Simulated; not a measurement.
LiAl64 (charge +1): single-point calculation (part 1 of 3)

LiAl64 (defect cell, 65 atoms in the cell, total charge +1), computed with DFT PBE, scalar-relativistic, plane waves, PAW, spin-polarised.

The structure derives from a Materials Project entry.

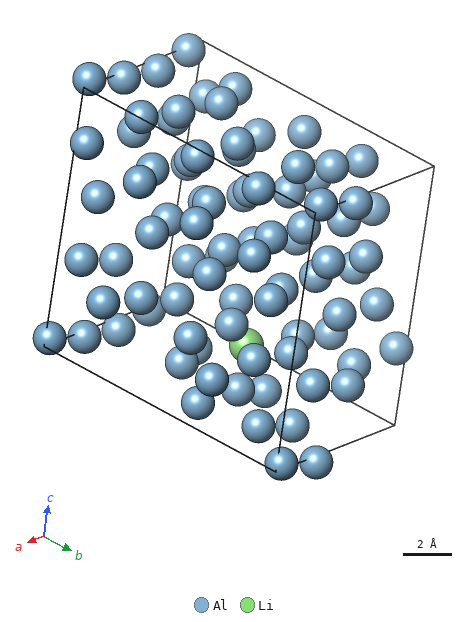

The structure as given in the input (spheres-only view of the cell of the calculation, seen slightly off an axis).

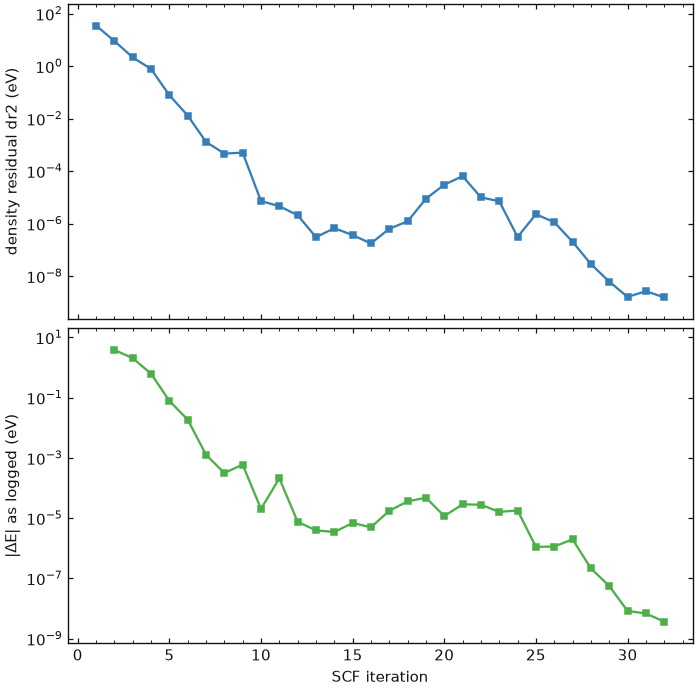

Convergence of the self-consistent field: density residual dr2 and size of the energy change against the SCF iteration. The residual falls unevenly and jumps up by a factor of two or more 6 times on the way down.

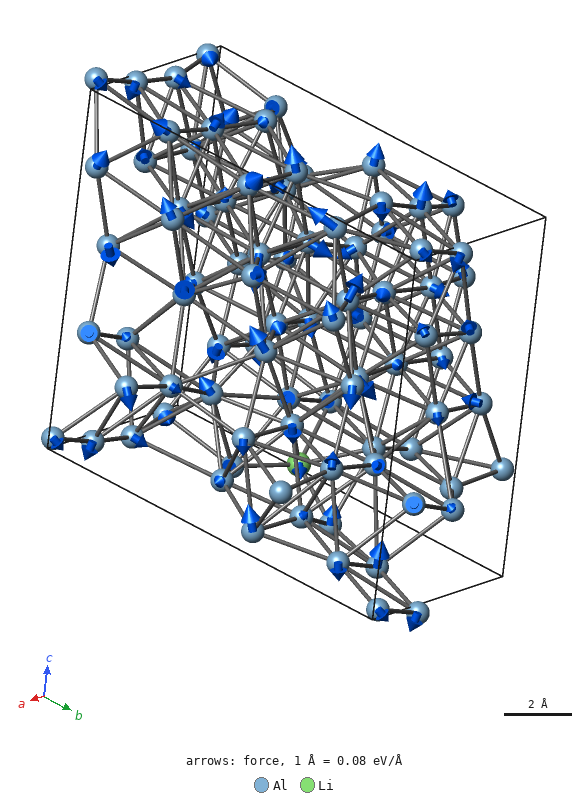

Forces on the atoms as blue arrows (ball-and-stick view of the cell of the calculation, seen slightly off an axis). The largest act on Al60 (0.10 eV/Å); Al13, Al64 (0.08 eV/Å); Al45, Al59 (0.08 eV/Å); Al9, Al44, Al47, Al51, Al55, Al57 (0.07 eV/Å), among others. Atoms are counted from 1 in the order of the input and aren't labelled in the picture. 

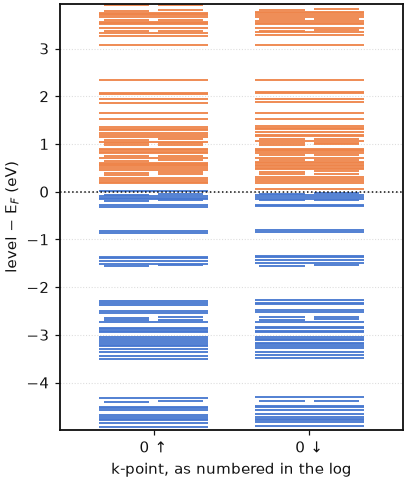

Kohn–Sham levels near the Fermi level (dotted) at the few k-points that the log prints; levels within 0.02 eV of each other stand side by side. Among these points the highest filled and lowest empty levels are 0.05 eV apart; the gap on the full mesh, 0.03 eV, has an edge at a point that isn't printed.

The input that produced these results follows, with the program's output.

### The input
```yaml
crystal:
  lattice:
    - [-6.364875, 6.364875, 6.364875]
    - [6.364875, -6.364875, 6.364875]
    - [6.364875, 6.364875, -6.364875]
  atoms:
    - { symbol: Al, position: [-0.0620924375, -0.0100848078, 0.0162045538] }
    - { symbol: Al, position: [0.028120711, -0.027746567, 0.2888084461] }
    - { symbol: Al, position: [0.0291522085, 0.0288102303, 0.5444511334] }
    - { symbol: Al, position: [-0.0265649138, 0.0349188627, 0.7974353446] }
    - { symbol: Al, position: [-0.1015028555, 0.2028835326, -0.0342088746], spin: 0.2 }
    - { symbol: Al, position: [-0.021677486, 0.1993815745, 0.2625436377] }
    - { symbol: Al, position: [0.0358924689, 0.2732832326, 0.5428374996] }
    - { symbol: Al, position: [0.0106734989, 0.2859846838, 0.7761013469] }
    - { symbol: Al, position: [-0.0750580308, 0.462804555, -0.0554821365], spin: 0.2 }
    - { symbol: Al, position: [0.0442767949, 0.4566671926, 0.233301573] }
    - { symbol: Al, position: [0.0450673721, 0.5150871937, 0.4944191883] }
    - { symbol: Al, position: [0.0119907419, 0.538453185, 0.7390499474] }
    - { symbol: Al, position: [-0.0359596161, 0.7429661174, -0.0361540997] }
    - { symbol: Al, position: [0.0142661553, 0.6957884893, 0.2115594847] }
    - { symbol: Al, position: [0.0363949583, 0.7601719633, 0.499789827] }
    - { symbol: Al, position: [0.0204674753, 0.7906634008, 0.7373980622] }
    - { symbol: Al, position: [0.1796566068, 0.0303687852, 0.0106742086] }
    - { symbol: Al, position: [0.2339680595, -0.093948804, 0.2288728067] }
    - { symbol: Al, position: [0.253670052, -0.0316138319, 0.4968247289] }
    - { symbol: Al, position: [0.2461632715, 0.0419478509, 0.7633135772] }
    - { symbol: Al, position: [0.2441699343, 0.2684932792, -0.0124959006] }
    - { symbol: Al, position: [0.2272241705, 0.1807565428, 0.2777643651] }
    - { symbol: Al, position: [0.2505403926, 0.2186119474, 0.5287078269] }
    - { symbol: Al, position: [0.2722630536, 0.3331759945, 0.7897393741] }
    - { symbol: Al, position: [0.2575414423, 0.5763307574, -0.0264364527], spin: 0.2 }
    - { symbol: Al, position: [0.3151343605, 0.4328091218, 0.2630552628] }
    - { symbol: Al, position: [0.2526320455, 0.4401467146, 0.4774467712] }
    - { symbol: Al, position: [0.2637800236, 0.5545711817, 0.7348600045] }
    - { symbol: Al, position: [0.2328966944, 0.8108934534, -0.0289691778] }
    - { symbol: Al, position: [0.2706185784, 0.6809870621, 0.2377890404] }
    - { symbol: Al, position: [0.2740407742, 0.7168790268, 0.4894108156] }
    - { symbol: Al, position: [0.2519111442, 0.7851834058, 0.7333345016] }
    - { symbol: Al, position: [0.4583841499, 0.0457458997, -0.0108835866] }
    - { symbol: Al, position: [0.5103993697, 0.0165357688, 0.254682818] }
    - { symbol: Al, position: [0.4815110248, -0.0726771377, 0.4789188139] }
    - { symbol: Al, position: [0.4703305441, -0.0082675248, 0.7320846528] }
    - { symbol: Al, position: [0.4982337676, 0.3351536702, 0.0108872899] }
    - { symbol: Al, position: [0.4582023625, 0.2605768072, 0.2105397196] }
    - { symbol: Al, position: [0.4640796867, 0.1761308181, 0.4790668469] }
    - { symbol: Al, position: [0.4710383858, 0.2351927921, 0.7384921544] }
    - { symbol: Al, position: [0.5146755536, 0.583453136, 0.029672109] }
    - { symbol: Al, position: [0.5913556405, 0.5524499436, 0.2785263948] }
    - { symbol: Al, position: [0.5025026534, 0.4391795614, 0.4953317064] }
    - { symbol: Al, position: [0.485171711, 0.4950676375, 0.7484507578] }
    - { symbol: Al, position: [0.4802971629, 0.8071905544, -0.0073976944] }
    - { symbol: Al, position: [0.5723757172, 0.7984826026, 0.2843954829] }
    - { symbol: Al, position: [0.5186744262, 0.6978376876, 0.4706985473] }
    - { symbol: Al, position: [0.4833702189, 0.7330989477, 0.7214349523] }
    - { symbol: Al, position: [0.6884928451, 0.0165920265, -0.0104381419] }
    - { symbol: Al, position: [0.7984505847, 0.0063755193, 0.3011350267] }
    - { symbol: Al, position: [0.7918595622, 0.0304303972, 0.5540751075] }
    - { symbol: Al, position: [0.6909285712, -0.0556437385, 0.7267197739] }
    - { symbol: Al, position: [0.6850318726, 0.2523099646, -0.0282124412] }
    - { symbol: Al, position: [0.7401732578, 0.2419133118, 0.2579296149] }
    - { symbol: Al, position: [0.7728290092, 0.260204111, 0.5251943496] }
    - { symbol: Al, position: [0.6956198618, 0.1881422163, 0.7202985929] }
    - { symbol: Al, position: [0.7106990627, 0.5188278125, -0.0179997419] }
    - { symbol: Al, position: [0.8222701648, 0.4996940012, 0.2435967596] }
    - { symbol: Al, position: [0.7880335483, 0.5209652125, 0.4934686032] }
    - { symbol: Al, position: [0.7120799539, 0.441187947, 0.7160393195] }
    - { symbol: Al, position: [0.7318468857, 0.7839318389, 0.0239455773] }
    - { symbol: Al, position: [0.8195930887, 0.7643318009, 0.2858781554] }
    - { symbol: Al, position: [0.8177481583, 0.7947518238, 0.5310476745] }
    - { symbol: Al, position: [0.744707125, 0.724693228, 0.7264749068] }
    - { symbol: Li, position: [0.128513393, 0.4179124753, 0.0504271294], spin: 0.2 }
magnetization:
  spin_polarized: true
total_charge: 1
basis:
  ecutwfc: 420
  fft_grid_basis: typed
kpoints:
  mp_grid: { grid: [1, 1, 1] }
hamiltonian:
  xc: pbe
  pseudopotentials: { kind: paw }
scf:
  occupations: { method: gaussian, width: 0.05 }
output:
  forces: true
  stress: false
  eigenvalues: true
  bader: true
  write_density: true
  volumetric_format: npy
  populations: true
```

Run as:
```bash
dft run input.yaml --threads 4 --pin off --max-ram 10240MiB --backend cpu --events-out ev --progress --plain --runs-dir out
```

### What the program printed
```
Engine: dft, aarch64-unknown-linux-gnu
Pseudopotentials: kind: paw
Pseudopotential: Al, paw, valence charge 3, recommended cutoff 420 eV (normal), Al.paw
Pseudopotential: Li, paw, valence charge 3, recommended cutoff 420 eV (normal), Li.paw
Functional definition: PBE
  parameter kappa = 0.804
  parameter beta = 0.06672455060314922
  exchange = pbe_x(kappa = kappa, mu = beta*pi^2/3)
  correlation = pbe_c(beta = beta)
Crystal: 65 atoms, lattice volume = 1031.406 Å³
Basis set: ecut = 420 eV, 20209 PW (Γ), exchange–correlation on 150×150×150 points (8 copies of the dense FFT grid, shifted against one another)
Bands: 163, of which v1, the nominal top of the filled ones, is band 97 counted from 1 (96 counted from 0)
Symmetry: 1 space group operations
Space group: P1 (ITA 1), of the structure as read, at distance tolerance 1.0e-4 Å
Magnetic group: BNS 1.1 (UNI 1), of the structure as read, at distance tolerance 1.0e-4 Å
k-points: 1
Non-local potential: Al, projectors of the file, l = 0: 2, l = 1: 2, l = 2: 1
Non-local potential: Li, projectors of the file, l = 0: 3, l = 1: 2, l = 2: 1
PAW form: soft (Blöchl's): semilocal exchange-correlation on the pseudo side does not see the compensation charge
PAW one-centre angular grid: Al, 110 points (default); XC on 64 Gauss nodes
PAW one-centre angular grid: Li, 110 points (default); XC on 64 Gauss nodes
Initial density: superposition of atomic densities (chi_scale 0.1, normalization cell, long waves kept (reshape's long-wave potential 0.05 eV rms))
Starting moments: Σ|m| = 0.8 μB on 4 of 65 sites
Initial wavefunctions: pseudopotential atomic-orbital guess
Functional: x = pbe(κ = 0.804, μ = 0.2195149727645171), c = pbe(β = 0.06672455060314922)
```

Cost: the run behind this (65 atoms in its input) took 4.4 min (wall time) on 4 threads of Arm Neoverse V1, with a peak memory of 1.4 GiB. The host was shared, and the program was a development build.
